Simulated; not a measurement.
**Single-point calculation of VH$_{12}$SO$_{5}$ (charge +2)**

VH$_{12}$SO$_{5}$, charge +2, multiplicity 4, computed with UKS PBEsol/def2-TZVP.

The geometry comes from this level: r2SCAN-D4/def2-SVP. Figures and captions count atoms from 1; the log counts them from 0 in places.

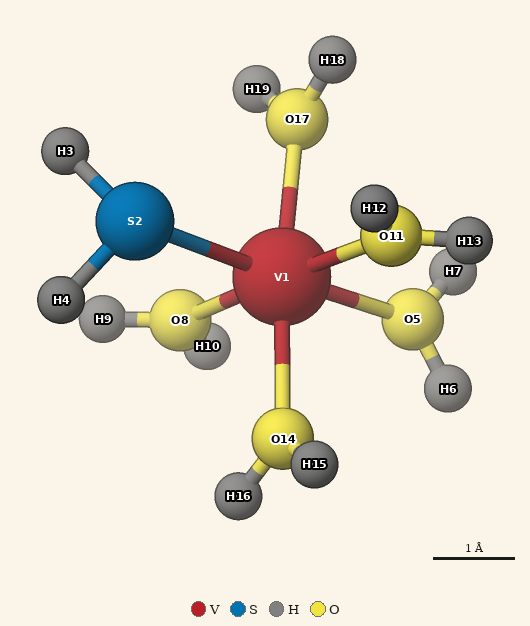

Fig. 1: The structure as given in the input (ball-and-stick view, seen at a tilt; atoms are numbered from 1 in the order of the input). Sticks mark near contacts.

Input file:
```yaml
crystal:
  periodic: [false, false, false]
  atoms:
    - {symbol: V, position_ang: [-0.032733, -0.007792, -0.013062]}
    - {symbol: S, position_ang: [-0.012748, 0.255490, 2.552121]}
    - {symbol: H, position_ang: [0.935413, -0.529576, 3.118557]}
    - {symbol: H, position_ang: [0.580601, 1.417438, 2.918457]}
    - {symbol: O, position_ang: [-0.228287, -0.252323, -2.117360]}
    - {symbol: H, position_ang: [-0.446797, 0.440298, -2.761010]}
    - {symbol: H, position_ang: [-0.202570, -1.090817, -2.605245]}
    - {symbol: O, position_ang: [2.045796, 0.295423, -0.357532]}
    - {symbol: H, position_ang: [2.769209, 0.472737, 0.263748]}
    - {symbol: H, position_ang: [2.447145, 0.266775, -1.240968]}
    - {symbol: O, position_ang: [-2.127290, -0.327957, 0.208122]}
    - {symbol: H, position_ang: [-2.640315, -0.331395, 1.032844]}
    - {symbol: H, position_ang: [-2.759879, -0.498176, -0.507991]}
    - {symbol: O, position_ang: [-0.390884, 2.063373, -0.342382]}
    - {symbol: H, position_ang: [-1.236132, 2.522912, -0.214592]}
    - {symbol: H, position_ang: [0.282369, 2.755802, -0.436657]}
    - {symbol: O, position_ang: [0.277164, -2.110994, 0.078877]}
    - {symbol: H, position_ang: [-0.391601, -2.770749, 0.322760]}
    - {symbol: H, position_ang: [1.131538, -2.570491, 0.101332]}
basis:
  gaussian: {orbitals: def2-TZVP}
total_charge: 2
magnetization: {spin_polarized: true, initial_magnetization: 3}
hamiltonian: {xc: {name: PBEsol}}
scf: {lower_state_search: off}
output: {forces: true}
```

Hardware: 4 threads of Arm Neoverse N1, 77 GiB of memory available, shared host.

Run as:
```bash
dft run in.yaml --threads 4 --pin off --events-out ev --progress --plain --max-ram 9574MiB
```

The program's output:
```
Functional definition: PBEsol
  name "PBEsol"
  cite "Perdew et al., Phys. Rev. Lett. 100, 136406 (2008) doi:10.1103/PhysRevLett.100.136406"
  cite "Perdew, Burke & Ernzerhof, Phys. Rev. Lett. 77, 3865 (1996) doi:10.1103/PhysRevLett.77.3865"
  parent pbesol
  exchange = pbesol_x
  correlation = pbesol_c
these checks for a lower state are left out or cut short: stability, starts, cluster_reference, orbital_swaps, neighbouring_geometries, increment
1978 factors; their error is unknown
mean field evaluation 1: about -46719.2763 eV, gradient 1.8e2 eV
mean field evaluation 2: about -44431.0410 eV, gradient 6.2e2 eV
mean field evaluation 4: about -46097.4101 eV, gradient 3.8e2 eV
mean field evaluation 8: about -46846.0984 eV, gradient 2.5e0 eV
mean field -46846.15440236 eV, -1721.5644208227 hartree, gradient 1.9e-6 eV, S^2 3.758099; 0 other end points of the search recorded, 0 dependent functions left out
the calculation of the forces begins
reference -46846.15445240 eV, -1721.5644226618 hartree; 46, 43 occupied and 263, 266 virtual orbitals, 1978 factors
Total energy: -46846.15445240 eV, -1721.5644226618 hartree
Atom 0 at    -0.032733    -0.007792    -0.013062 Å, force     0.047908     0.041364     0.322260 eV/Å
Atom 1 at    -0.012748     0.255490     2.552121 Å, force    -0.251398    -0.090131    -0.431812 eV/Å
Atom 2 at     0.935413    -0.529576     3.118557 Å, force     0.125206    -0.044637     0.027597 eV/Å
Atom 3 at     0.580601     1.417438     2.918457 Å, force     0.102364     0.087681     0.011785 eV/Å
Atom 4 at    -0.228287    -0.252323    -2.117360 Å, force     0.052902     0.040459     0.320998 eV/Å
Atom 5 at    -0.446797     0.440298    -2.761010 Å, force    -0.073688     0.295285    -0.146310 eV/Å
Atom 6 at    -0.202570    -1.090817    -2.605245 Å, force     0.025388    -0.326349    -0.083300 eV/Å
Atom 7 at     2.045796     0.295423    -0.357532 Å, force    -0.342895    -0.049139     0.044850 eV/Å
Atom 8 at     2.769209     0.472737     0.263748 Å, force     0.148471     0.053714     0.296400 eV/Å
Atom 9 at     2.447145     0.266775    -1.240968 Å, force     0.055097    -0.025378    -0.328312 eV/Å
Atom 10 at    -2.127290    -0.327957     0.208122 Å, force     0.323800     0.049835    -0.018098 eV/Å
Atom 11 at    -2.640315    -0.331395     1.032844 Å, force    -0.081884     0.017641     0.306341 eV/Å
Atom 12 at    -2.759879    -0.498176    -0.507991 Å, force    -0.135081    -0.049958    -0.299717 eV/Å
Atom 13 at    -0.390884     2.063373    -0.342382 Å, force     0.041745    -0.344305    -0.039392 eV/Å
Atom 14 at    -1.236132     2.522912    -0.214592 Å, force    -0.318524     0.063344     0.060380 eV/Å
Atom 15 at     0.282369     2.755802    -0.436657 Å, force     0.298011     0.156997    -0.020775 eV/Å
Atom 16 at     0.277164    -2.110994     0.078877 Å, force    -0.066029     0.326718    -0.106780 eV/Å
Atom 17 at    -0.391601    -2.770749     0.322760 Å, force    -0.284348    -0.145161     0.082051 eV/Å
Atom 18 at     1.131538    -2.570491     0.101332 Å, force     0.332956    -0.057981     0.001834 eV/Å
Dipole moment:     0.143762    -0.033717    -0.587677 e Å
Checks for a lower state left out: stability, starts, cluster_reference, orbital_swaps, neighbouring_geometries, increment
```

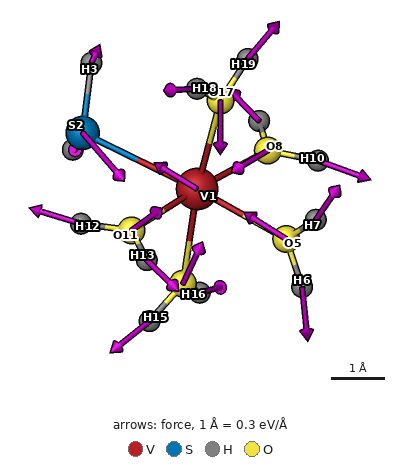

Fig. 2: Forces on the atoms as pink arrows (ball-and-stick view, seen at a tilt; atoms are numbered from 1 in the order of the input). The largest act on S2 (0.51 eV/Å); O8, O14, O17 (0.35 eV/Å); H6, H7, H9, H16, H19 (0.34 eV/Å); H10, H13, H15, H18 (0.33 eV/Å), among others. The geometry is not a stationary point of this energy.

Summary:

| quantity | value |
| --- | --- |
| outcome | converged |
| total energy | −46846.1545 eV |
| ⟨S²⟩ | 3.758 |
| largest force (length of the vector) | 0.508 eV/Å |
| wall time | 14 s (CPU time 50 s) |
| peak memory | 0.59 GiB |

A multiply charged ion in the gas phase: its levels are not those in solution or in a crystal.
